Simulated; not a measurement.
# Zr_C (+1) in a 128-atom cell of C (Fd-3m)

How does the lattice of C (Fd-3m) respond to Zr_C at charge +1, and which states lie at the filling edge? The model is a cell of 128 host atoms with 1 C taken out and 1 Zr put in.

Main program and level: unnamed code; plane-wave PAW DFT, PBEsol; relaxation and single points of a defect supercell at fixed charge in a uniform background.

### Step 1. The structure

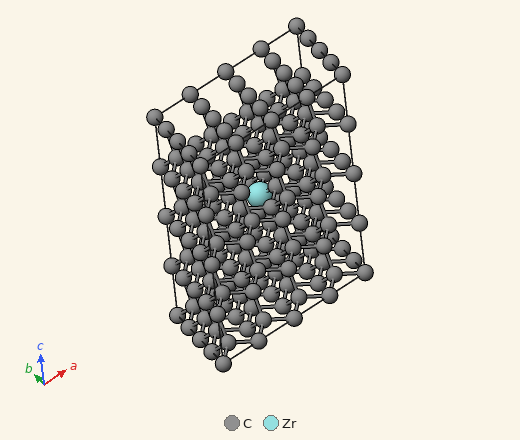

The starting structure, seen slightly off an axis (carbon grey, zirconium light teal). Bonds to atoms that aren't drawn are left out. Some periodic images of atoms are drawn too.

The cell holds 128 atoms: 127 C and 1 Zr. Its edges and angles: a = 10.052 Å, b = 10.052 Å, c = 10.052 Å, α = 60.0°, β = 60.0°, γ = 60.0°. It derives from C (space group Fd-3m). Nearest the centre at fractional (0.500, 0.500, 0.500): Zr85 at 0.00 Å, C86 at 1.54 Å, C54 at 1.54 Å, C78 at 1.54 Å, C84 at 1.54 Å, C53 at 2.51 Å, C55 at 2.51 Å, C83 at 2.51 Å. The cell carries charge +1.

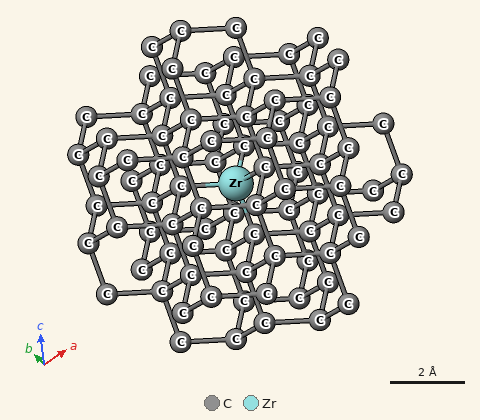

The atoms within 5 Å of the centre.

Known beforehand: the electronic dielectric constant, 5.87, and the static one, 5.87, from a response run on this crystal (DFPT, PBEsol) at that run's own cell.

The cell's shortest repeat is 10.1 Å.

The total moment is held at 1 μB.

### Step 2. Relaxation, PBEsol

Each atom starts 0.05 Å or so off its site in a random direction: a symmetric start keeps its symmetry, and would miss off-centre moves and Jahn–Teller distortions. Forces are taken at one point at (¼, ¼, ¼). The cell holds 1 electron fewer than the neutral one, with a uniform background that keeps it neutral on the whole. The electron count is odd, so at least one spin is unpaired; this run locks the moment at 1 μB.

qp1_M1.relax/input.yaml reads:

```yaml
crystal:
  lattice:
    - [0.0, 7.10752372, 7.10752372]
    - [7.10752372, 0.0, 7.10752372]
    - [7.10752372, 7.10752372, 0.0]
  atoms:
    - { symbol: C, position: [0.0, 0.0, 0.0] }
    - { symbol: C, position: [0.0625, 0.0625, 0.0625] }
[... 19 atom lines left out ...]
    - { symbol: C, position: [0.0625, 0.5625, 0.5625] }
[... 1 atom line left out ...]
    - { symbol: C, position: [0.0625, 0.5625, 0.8125] }
[... 21 atom lines left out ...]
    - { symbol: C, position: [0.3125, 0.3125, 0.5625] }
    - { symbol: C, position: [0.25, 0.25, 0.75] }
    - { symbol: C, position: [0.3125, 0.3125, 0.8125] }
[... 3 atom lines left out ...]
    - { symbol: C, position: [0.3125, 0.5625, 0.3125] }
    - { symbol: C, position: [0.25, 0.5, 0.5] }
    - { symbol: C, position: [0.3125, 0.5625, 0.5625] }
    - { symbol: C, position: [0.25, 0.5, 0.75] }
    - { symbol: C, position: [0.3125, 0.5625, 0.8125] }
[... 2 atom lines left out ...]
    - { symbol: C, position: [0.25, 0.75, 0.25] }
    - { symbol: C, position: [0.3125, 0.8125, 0.3125] }
    - { symbol: C, position: [0.25, 0.75, 0.5] }
    - { symbol: C, position: [0.3125, 0.8125, 0.5625] }
    - { symbol: C, position: [0.25, 0.75, 0.75] }
[... 6 atom lines left out ...]
    - { symbol: C, position: [0.5625, 0.0625, 0.5625] }
[... 1 atom line left out ...]
    - { symbol: C, position: [0.5625, 0.0625, 0.8125] }
[... 3 atom lines left out ...]
    - { symbol: C, position: [0.5625, 0.3125, 0.3125] }
    - { symbol: C, position: [0.5, 0.25, 0.5] }
    - { symbol: C, position: [0.5625, 0.3125, 0.5625] }
    - { symbol: C, position: [0.5, 0.25, 0.75] }
    - { symbol: C, position: [0.5625, 0.3125, 0.8125] }
[... 1 atom line left out ...]
    - { symbol: C, position: [0.5625, 0.5625, 0.0625] }
    - { symbol: C, position: [0.5, 0.5, 0.25] }
    - { symbol: C, position: [0.5625, 0.5625, 0.3125] }
    - { symbol: Zr, position: [0.5, 0.5, 0.5] }
    - { symbol: C, position: [0.5625, 0.5625, 0.5625] }
    - { symbol: C, position: [0.5, 0.5, 0.75] }
    - { symbol: C, position: [0.5625, 0.5625, 0.8125] }
[... 1 atom line left out ...]
    - { symbol: C, position: [0.5625, 0.8125, 0.0625] }
    - { symbol: C, position: [0.5, 0.75, 0.25] }
    - { symbol: C, position: [0.5625, 0.8125, 0.3125] }
    - { symbol: C, position: [0.5, 0.75, 0.5] }
    - { symbol: C, position: [0.5625, 0.8125, 0.5625] }
[... 7 atom lines left out ...]
    - { symbol: C, position: [0.8125, 0.0625, 0.5625] }
[... 4 atom lines left out ...]
    - { symbol: C, position: [0.75, 0.25, 0.25] }
    - { symbol: C, position: [0.8125, 0.3125, 0.3125] }
    - { symbol: C, position: [0.75, 0.25, 0.5] }
    - { symbol: C, position: [0.8125, 0.3125, 0.5625] }
    - { symbol: C, position: [0.75, 0.25, 0.75] }
[... 2 atom lines left out ...]
    - { symbol: C, position: [0.8125, 0.5625, 0.0625] }
    - { symbol: C, position: [0.75, 0.5, 0.25] }
    - { symbol: C, position: [0.8125, 0.5625, 0.3125] }
    - { symbol: C, position: [0.75, 0.5, 0.5] }
[... 5 atom lines left out ...]
    - { symbol: C, position: [0.75, 0.75, 0.25] }
[... 4 atom lines left out ...]
    - { symbol: C, position: [0.8125, 0.8125, 0.8125] }
  host:
    repeats: [4, 4, 4]
    atoms:
      - { symbol: C, position: [0.0, 0.0, 0.0] }
      - { symbol: C, position: [0.25, 0.25, 0.25] }
total_charge: 1
basis:
  ecutwfc: 420
  xc_grid: 2
hamiltonian:
  xc: pbesol
  pseudopotentials: { kind: paw, paw: { folder: soft_1 }, xc_functional: pbe }
kpoints:
  mp_grid: { grid: [1, 1, 1], shift: [0.25, 0.25, 0.25] }
magnetization:
  spin_polarized: true
  initial_magnetization: 1
  spin_locking: { lock_magnetization: hard }
scf:
  occupations: { method: fixed }
  max_iter: 60
output:
  forces: true
  charged_corrections:
    epsilon: 5.87
    static_epsilon: 5.87
    defect_position: [0.5, 0.5, 0.5]
relax:
  f_tol: 0.02
  max_steps: 80
  random_displacement: { amplitude: 0.05, seed: 3241 }
checkpoint:
  write: "../qp1_M1.relax.run"
  compress: false
  write_wavefunctions: true
  write_every: 100000
```

On the command line:

```sh
$ dft run input.yaml --threads 4 --pin off --max-ram 7536MiB --backend cpu --events-out ev --progress --plain --runs-dir out
```

Numbers of over 12 decimals in the logs are rounded to 6 here.

The log of the run:

```text
[... repeated set-up lines and file paths are left out, and long positions are rounded to six places ...]
Engine: dft, aarch64-unknown-linux-gnu
Pseudopotentials: kind: paw
Pseudopotential: C, paw, valence charge 4, recommended cutoff 420 eV (normal), soft_1/C.paw
Pseudopotential: Zr, paw, valence charge 12, recommended cutoff 420 eV (normal), soft_1/Zr.paw
Functional definition: PBEsol
  exchange = pbesol_x
  correlation = pbesol_c
Crystal: 128 atoms, lattice volume = 718.100 Å³
Basis set: ecut = 420 eV, 14163 PW (Γ), exchange–correlation on 144×144×144 points (8 copies of the dense FFT grid, shifted against one another)
Bands: 388, of which v1, the nominal top of the filled ones, is band 260 counted from 1 (259 counted from 0)
Symmetry: 1 space group operations
k-points: 1
Non-local potential: C, projectors of the file, l = 0: 2, l = 1: 2, l = 2: 1
Non-local potential: Zr, projectors of the file, l = 0: 3, l = 1: 2, l = 2: 2, l = 3: 1
PAW form: soft (Blöchl's): semilocal exchange-correlation on the pseudo side does not see the compensation charge
PAW frozen core: C, regenerated for the run's functional, and the local potential with it (the file was generated under x = pbe(κ = 0.804, μ = 0.219515), c = pbe(β = 0.066725))
PAW frozen core: Zr, regenerated for the run's functional, and the local potential with it (the file was generated under x = pbe(κ = 0.804, μ = 0.219515), c = pbe(β = 0.066725))
PAW one-centre angular grid: C, 110 points (default); XC on 64 Gauss nodes
PAW one-centre angular grid: Zr, 590 points (default); XC on 64 Gauss nodes
Initial density: superposition of atomic densities (chi_scale 0.1, normalization cell, long waves kept (reshape's long-wave potential 0.32 eV rms))
Starting moments: Σ|m| = 1 μB on 128 of 128 sites
Initial wavefunctions: pseudopotential atomic-orbital guess
Functional: x = pbesol(κ = 0.804, μ = 0.123457), c = pbesol(β = 0.046)
SCF iter   1: F=—  HF=-35495.047410 eV  |F-HF|=—  |Δ(HF+E_count)|=         —  Δρ=7.99e-2 (↑7.99e-2 ↓7.95e-2)  dr2=3.35e2  dr2_m=8.94e-3  M=1.000 μB ∫|m|=1.001 μB  β_m=0.30  ethr=3.10e-3  ⟨swp⟩=4.0  Hψ=2618  notcnv=0  defer=252
preconditioner: auto → Resta (q_TF=auto, 2.585 Å⁻¹)  ε∞=4.4  [insulator: Δε(μ)=0.343 eV  Ē_g=17.010 eV  n_scr=180 (ndim 8)  ℏωp=31.3 eV  f_vac=0.000  ε∞_Penn≈4.4]
spin=Collinear: Resta preconditioning applied to the charge; magnetization (m = ρ↑ − ρ↓) channel mixes plain (no charge-response kernel on spin).
SCF iter   2: F=—  HF=-35447.908414 eV  |F-HF|=—  |Δ(HF+E_count)|=    4.71e1  Δρ=5.39e-2 (↑5.39e-2 ↓5.32e-2)  dr2=6.66e1  dr2_m=9.84e-3  M=1.000 μB ∫|m|=1.004 μB  β_m=0.43  ethr=3.10e-3  ⟨swp⟩=5.0  Hψ=1331  notcnv=0  defer=253
SCF iter   3: F=—  HF=-35429.444080 eV  |F-HF|=—  |Δ(HF+E_count)|=    1.85e1  Δρ=2.55e-2 (↑2.50e-2 ↓2.55e-2)  dr2=1.37e1  dr2_m=7.40e-2  M=1.000 μB ∫|m|=1.030 μB  β_m=0.58  ethr=3.10e-3  ⟨swp⟩=2.5  Hψ=1309  notcnv=0  defer=252
SCF iter   4: F=—  HF=-35424.569172 eV  |F-HF|=—  |Δ(HF+E_count)|=    4.87e0  Δρ=3.94e-3 (↑3.94e-3 ↓3.83e-3)  dr2=4.21e-1  dr2_m=1.06e-3  M=1.000 μB ∫|m|=1.073 μB  β_m=0.59  ethr=2.63e-3  ⟨swp⟩=2.5  Hψ=1121  notcnv=0  defer=252
SCF iter   5: F=—  HF=-35424.587208 eV  |F-HF|=—  |Δ(HF+E_count)|=   1.80e-2  Δρ=1.81e-3 (↑1.75e-3 ↓1.81e-3)  dr2=5.93e-2  dr2_m=2.35e-4  M=1.000 μB ∫|m|=1.081 μB  β_m=0.80  ethr=8.12e-5  ⟨swp⟩=3.5  Hψ=1205  notcnv=0  defer=252
SCF iter   6: F=—  HF=-35424.615499 eV  |F-HF|=—  |Δ(HF+E_count)|=   2.83e-2  Δρ=4.77e-4 (↑3.61e-4 ↓4.77e-4)  dr2=3.85e-3  dr2_m=1.20e-4  M=1.000 μB ∫|m|=1.091 μB  β_m=0.74  ethr=1.14e-5  ⟨swp⟩=3.0  Hψ=907  notcnv=0  defer=253
SCF iter   7: F=—  HF=-35424.614639 eV  |F-HF|=—  |Δ(HF+E_count)|=   8.60e-4  Δρ=1.69e-4 (↑1.11e-4 ↓1.69e-4)  dr2=3.21e-4  dr2_m=2.70e-5  M=1.000 μB ∫|m|=1.094 μB  β_m=0.79  ethr=7.42e-7  ⟨swp⟩=2.0  Hψ=1305  notcnv=0  defer=253
SCF iter   8: F=—  HF=-35424.614653 eV  |F-HF|=—  |Δ(HF+E_count)|=   1.43e-5  Δρ=4.60e-5 (↑2.83e-5 ↓4.60e-5)  dr2=1.62e-5  dr2_m=3.74e-6  M=1.000 μB ∫|m|=1.096 μB  β_m=0.85  ethr=6.19e-8  ⟨swp⟩=2.5  Hψ=1062  notcnv=0  defer=253
SCF iter   9: F=—  HF=-35424.614657 eV  |F-HF|=—  |Δ(HF+E_count)|=   4.53e-6  Δρ=1.07e-5 (↑9.80e-6 ↓1.07e-5)  dr2=1.97e-6  dr2_m=2.55e-7  M=1.000 μB ∫|m|=1.097 μB  β_m=0.81  ethr=1.93e-9  ⟨swp⟩=4.0  Hψ=1841  notcnv=0
SCF iter  10: F=-35424.614657 eV  HF=-35424.614657 eV  |F-HF|=1.49e-8  |Δ(HF+E_count)|=   1.48e-7  Δρ=2.37e-6 (↑2.37e-6 ↓2.18e-6)  dr2=5.85e-8  dr2_m=1.83e-8  M=1.000 μB ∫|m|=1.098 μB  ethr=3.80e-10  ⟨swp⟩=3.0  Hψ=1605  notcnv=0
SCF 1 converged in 10 iterations: F = -35424.614657 eV  dr2 = 5.85e-8
  greatest PAW one-centre occupation: 1.001 electrons in one spin orbital (limit 2), on the Zr atom at site 84 (counted from 0), in its partial waves of l = 0
relax step   1: F+E_penalty+E_count = -35424.61465715 eV  Δ(F+E_penalty+E_count) = +0.000e0 eV  max|allowed force component| = 1.994e1 eV/Å  Δτ_max = 0.0000 Å  (10 SCF iters, dr2 threshold 1.00e-5 eV, accepted)
[... the SCF cycles and remarks between the steps are left out from here to the last step ...]
relax step   2: F+E_penalty+E_count = -35445.39345443 eV  Δ(F+E_penalty+E_count) = -2.078e1 eV  max|allowed force component| = 9.477e0 eV/Å  Δτ_max = 0.1972 Å  (8 SCF iters, dr2 threshold 1.00e-4 eV, accepted)
relax step   3: F+E_penalty+E_count = -35452.22549576 eV  Δ(F+E_penalty+E_count) = -6.832e0 eV  max|allowed force component| = 1.100e0 eV/Å  Δτ_max = 0.1958 Å  (11 SCF iters, dr2 threshold 1.00e-4 eV, accepted)
relax step   4: F+E_penalty+E_count = -35452.40522560 eV  Δ(F+E_penalty+E_count) = -1.797e-1 eV  max|allowed force component| = 2.758e-1 eV/Å  Δτ_max = 0.0386 Å  (8 SCF iters, dr2 threshold 7.57e-5 eV, accepted)
relax step   5: F+E_penalty+E_count = -35452.43163505 eV  Δ(F+E_penalty+E_count) = -2.641e-2 eV  max|allowed force component| = 5.814e-1 eV/Å  Δτ_max = 0.0171 Å  (9 SCF iters, dr2 threshold 4.75e-6 eV, accepted)
relax step   6: F+E_penalty+E_count = -35452.48152541 eV  Δ(F+E_penalty+E_count) = -4.989e-2 eV  max|allowed force component| = 6.964e-1 eV/Å  Δτ_max = 0.0260 Å  (8 SCF iters, dr2 threshold 2.12e-5 eV, accepted)
relax step   7: F+E_penalty+E_count = -35452.53651923 eV  Δ(F+E_penalty+E_count) = -5.499e-2 eV  max|allowed force component| = 6.038e-1 eV/Å  Δτ_max = 0.0274 Å  (7 SCF iters, dr2 threshold 1.00e-4 eV, accepted)
relax step   8: F+E_penalty+E_count = -35452.38631632 eV  Δ(F+E_penalty+E_count) = +1.502e-1 eV  max|allowed force component| = 2.596e0 eV/Å  Δτ_max = 0.1948 Å  (7 SCF iters, dr2 threshold 1.00e-4 eV, rejected (line search))
[...]
relax step  27: F+E_penalty+E_count = -35452.92830196 eV  Δ(F+E_penalty+E_count) = -1.005e-3 eV  max|allowed force component| = 9.831e-2 eV/Å  Δτ_max = 0.0091 Å  (9 SCF iters, accepted)
relax step  28: F+E_penalty+E_count = -35452.92916633 eV  Δ(F+E_penalty+E_count) = -8.644e-4 eV  max|allowed force component| = 5.789e-2 eV/Å  Δτ_max = 0.0105 Å  (7 SCF iters, dr2 threshold 6.34e-6 eV, accepted)
relax step  29: F+E_penalty+E_count = -35452.92937817 eV  Δ(F+E_penalty+E_count) = -2.118e-4 eV  max|allowed force component| = 5.196e-2 eV/Å  Δτ_max = 0.0057 Å  (7 SCF iters, dr2 threshold 1.16e-6 eV, accepted)
relax step  30: F+E_penalty+E_count = -35452.89511602 eV  Δ(F+E_penalty+E_count) = +3.426e-2 eV  max|allowed force component| = 4.248e-1 eV/Å  Δτ_max = 0.0462 Å  (8 SCF iters, dr2 threshold 9.36e-7 eV, rejected (line search))
SCF iter   1: F=—  HF=-35452.943011 eV  |F-HF|=—  |Δ(HF+E_count)|=         —  Δρ=1.59e-3 (↑1.54e-3 ↓1.59e-3)  dr2=4.86e-2  dr2_m=1.22e-3  M=1.000 μB ∫|m|=1.087 μB  β_m=0.30  ethr=9.79e-5  ⟨swp⟩=5.0  Hψ=1477  notcnv=0  defer=253
SCF iter   2: F=—  HF=-35452.935153 eV  |F-HF|=—  |Δ(HF+E_count)|=   7.86e-3  Δρ=1.07e-3 (↑1.03e-3 ↓1.07e-3)  dr2=1.79e-2  dr2_m=6.06e-4  M=1.000 μB ∫|m|=1.088 μB  β_m=0.54  ethr=9.37e-6  ⟨swp⟩=2.0  Hψ=805  notcnv=0  defer=253
SCF iter   3: F=—  HF=-35452.930533 eV  |F-HF|=—  |Δ(HF+E_count)|=   4.62e-3  Δρ=2.56e-4 (↑2.25e-4 ↓2.56e-4)  dr2=7.95e-4  dr2_m=5.38e-5  M=1.000 μB ∫|m|=1.089 μB  β_m=0.63  ethr=3.45e-6  ⟨swp⟩=3.0  Hψ=1066  notcnv=0  defer=253
SCF iter   4: F=—  HF=-35452.930389 eV  |F-HF|=—  |Δ(HF+E_count)|=   1.44e-4  Δρ=5.70e-5 (↑5.15e-5 ↓5.70e-5)  dr2=9.18e-5  dr2_m=2.08e-6  M=1.000 μB ∫|m|=1.090 μB  β_m=0.60  ethr=1.53e-7  ⟨swp⟩=2.5  Hψ=1056  notcnv=0  defer=253
SCF iter   5: F=—  HF=-35452.929679 eV  |F-HF|=—  |Δ(HF+E_count)|=   7.10e-4  Δρ=2.58e-5 (↑2.04e-5 ↓2.58e-5)  dr2=8.09e-6  dr2_m=8.91e-7  M=1.000 μB ∫|m|=1.090 μB  β_m=0.72  ethr=1.77e-8  ⟨swp⟩=2.5  Hψ=1054  notcnv=0  defer=241
SCF iter   6: F=—  HF=-35452.929680 eV  |F-HF|=—  |Δ(HF+E_count)|=   7.26e-7  Δρ=6.49e-6 (↑5.61e-6 ↓6.49e-6)  dr2=5.23e-7  dr2_m=6.54e-8  M=1.000 μB ∫|m|=1.090 μB  β_m=0.77  ethr=1.56e-9  ⟨swp⟩=2.5  Hψ=1056  notcnv=0  defer=241
iter 7 did not close the SCF: its close was put off for a magnetic moment that had not settled (scf_convergence_deferred on its scf_iter line)
SCF iter   7: F=-35452.929680 eV  HF=-35452.929680 eV  |F-HF|=1.83e-8  |Δ(HF+E_count)|=   8.41e-8  Δρ=1.90e-6 (↑1.43e-6 ↓1.90e-6)  dr2=4.72e-8  dr2_m=7.89e-9  M=1.000 μB ∫|m|=1.090 μB  β_m=0.86  ethr=1.93e-11  ⟨swp⟩=4.0  Hψ=2130  notcnv=0
SCF iter   8: F=-35452.929680 eV  HF=-35452.929680 eV  |F-HF|=1.23e-9  |Δ(HF+E_count)|=   6.03e-9  Δρ=4.14e-7 (↑2.84e-7 ↓4.14e-7)  dr2=2.28e-9  dr2_m=3.80e-10  M=1.000 μB ∫|m|=1.090 μB  ethr=9.10e-12  ⟨swp⟩=1.5  Hψ=1845  notcnv=0
SCF 31 converged in 8 iterations: F = -35452.929680 eV  dr2 = 2.28e-9
relax step  31: F+E_penalty+E_count = -35452.92968025 eV  Δ(F+E_penalty+E_count) = -3.021e-4 eV  max|allowed force component| = 1.302e-2 eV/Å  Δτ_max = 0.0037 Å  (8 SCF iters, accepted)
NSCF: frozen V_eff on 1 k-points
the band table was solved once a step of the walk had ended and its energy, with any forces and stress, was formed, with the checks that follow a solve (3691 applications of the Hamiltonian). They found nothing against the state; [...]
SCF converged after 8 iterations
Stability checked in part: among states of this total moment the steps that led to this state did not find it unstable. No probe was made; neither looks for a lower state of another moment (fixed_total_moment; see scf.lower_state_search)
Magnetization: 1.0000 μB (260.0000 up, 259.0000 down)
Absolute magnetization: 1.0956 μB (∫|ρ↑−ρ↓|, with the PAW one-centre terms)
Spin contamination: 0.0013 ħ² per cell (⟨S²⟩ above its minimum at these occupations)
Per-site moments (μB) at R_I (Å): [(5.783424051621827e-5, 0.633913), (0.00150965, 0.633628), (0.000130307, 0.632470), [... 125 left out ...]
Free energy (F): -35452.929680 eV
Harris-Foulkes:  -35452.929680 eV  (|F-HF|=1.23e-9)
Internal energy: -35452.929680 eV  (E = F + TS)
E sigma→0 (E₀):  -35452.929680 eV
Fermi energy:    14.080145 (↑ 14.080145, ↓ 13.992876) eV
--- Per-component energies (eV) ---
  E_band       = 2341.432150
  E_kinetic    = 11805.102044
  E_local      = -7395.921773  (includes V_loc(G=0)·N_el)
  E_nonlocal   = 3002.471350
  E_hartree    = 1842.400267
  E_xc         = -6188.605705
  E_vxc        = -7659.826416  (∫ρ·V_xc dr)
  E_paw        = -15118.401327  (= ΣΔE_a)
  E_vpaw       = -1095.195873  (= ΣTr[D̂ρ^β])
  E_aug_tail   = 0.002560  (compensation charges beyond the density's cutoff)
  E_ewald      = -23402.822578
  E_core_change = 2.845483  (= ΣΔE_core)
  E_smearing   = -0.000000  (= −TS)
  E_closure    = 0.000000  (closes the sum)
  E_deformation_potential = 22.355373  (in the stress; not in F)
  Σ components = -35452.929680   (vs F -35452.929680, Δ=0.00e0)
--- Forces (eV/Å), atoms counted from 1 ---
  atom   1  C      0.00028402     0.00052922     0.00000850
  atom   2  C     -0.00149284     0.00057906     0.00102823
  [... 50 atoms left out ...]
  atom  53  C      0.00056199     0.00204702     0.00160314
  atom  54  C     -0.01302075    -0.00040098     0.00046343
  atom  55  C     -0.00307251     0.00164932     0.00205708
  [... 5 atoms left out ...]
  atom  61  C      0.00344434    -0.00217490     0.00311595
  [... 16 atoms left out ...]
  atom  78  C      0.00862914    -0.00760841     0.00052991
  atom  79  C     -0.00277212     0.00295178    -0.00512373
  [... 4 atoms left out ...]
  atom  84  C     -0.00143355    -0.01179811    -0.00755870
  atom  85  Zr     0.00342842     0.00856213    -0.00022053
  atom  86  C      0.00189746     0.00102223     0.00032892
  atom  87  C      0.00063850     0.00058655    -0.00261818
  [... 41 atoms left out ...]
  max |Σ_I F_I| component: 3.22e-5 eV/Å
--- Charged-cell corrections in eV (Makov–Payne, q = +1.000 e, ε = 5.870) ---
  F (periodic)     = -35452.929680  (uncorrected; the corrections below are reported, never added to it)
  E_corr1          = +0.395605  (monopole, q²α_M/2εL)
  F Makov-Payne    = -35452.534075  (F + E_corr1; no measured alignment; for a localised charge, not one spread in a band: unchecked)
  no potential alignment in this run, which stands beside a crystal: run the host's input off dft write-host-input, and read the two finished runs by dft place-levels (neither reads a slab, a wire or a sheet, whose cell leaves a vacuum)
--- Band table (eV) ---
  k-point 0 ↑: bands = ["-33.3264", "-12.6751", "-12.4360", "-12.0875", [... 380 left out ...] "24.7318", "24.7595", "24.7814", "24.8274"]
  k-point 0 ↓: bands = ["-33.1899", "-12.4506", "-12.2374", "-12.0333", [... 380 left out ...] "24.7426", "24.7723", "24.7897", "24.8358"]
--- Relaxed structure (31 steps of the walk, 25 accepted, 0 SCFs on fresh bases) ---
  F+E_penalty+E_count = -35452.92968025 eV   max|allowed force component| = 1.302e-2 eV/Å
  atoms:
    - { symbol: C, position: [0.000153, 0.000737, 5.7813208367306845e-5] }
    - { symbol: C, position: [0.062626, 0.063252, 0.062579] }
    [... 50 atoms left out ...]
    - { symbol: C, position: [0.242044, 0.503957, 0.503300] }
    - { symbol: C, position: [0.268378, 0.582883, 0.582273] }
    - { symbol: C, position: [0.241988, 0.502471, 0.757310] }
    [... 5 atoms left out ...]
    - { symbol: C, position: [0.242030, 0.757921, 0.501810] }
    [... 16 atoms left out ...]
    - { symbol: C, position: [0.582971, 0.255294, 0.589141] }
    - { symbol: C, position: [0.500512, 0.241515, 0.759826] }
    [... 4 atoms left out ...]
    - { symbol: C, position: [0.583029, 0.589818, 0.254634] }
    - { symbol: Zr, position: [0.491082, 0.478499, 0.477787] }
    - { symbol: C, position: [0.567486, 0.568071, 0.567374] }
    - { symbol: C, position: [0.500000, 0.500617, 0.750441] }
    [... 41 atoms left out ...]
```

Run time: 14 min. Hardware: 4 threads of Arm Neoverse V2, shared host; peak memory 3.3 GiB.

[end of part 1 of 2]

[Logs are printed without paths, hosts, clocks, repeated set-up lines and the standing remarks that a program may print on its own settings, such as how far it seeks lower states.]

[Hosts, paths, dates, database ids (printed as entryN), source tags and the programs' standing remarks are cut or masked in the printed files.]

[A defect's name tells the site on which it was built; relaxed atoms can leave that site.]

[For some hosts the program warned that the k-mesh of the response run may be too coarse for force constants and the static dielectric constant; such warnings are not shown here.]
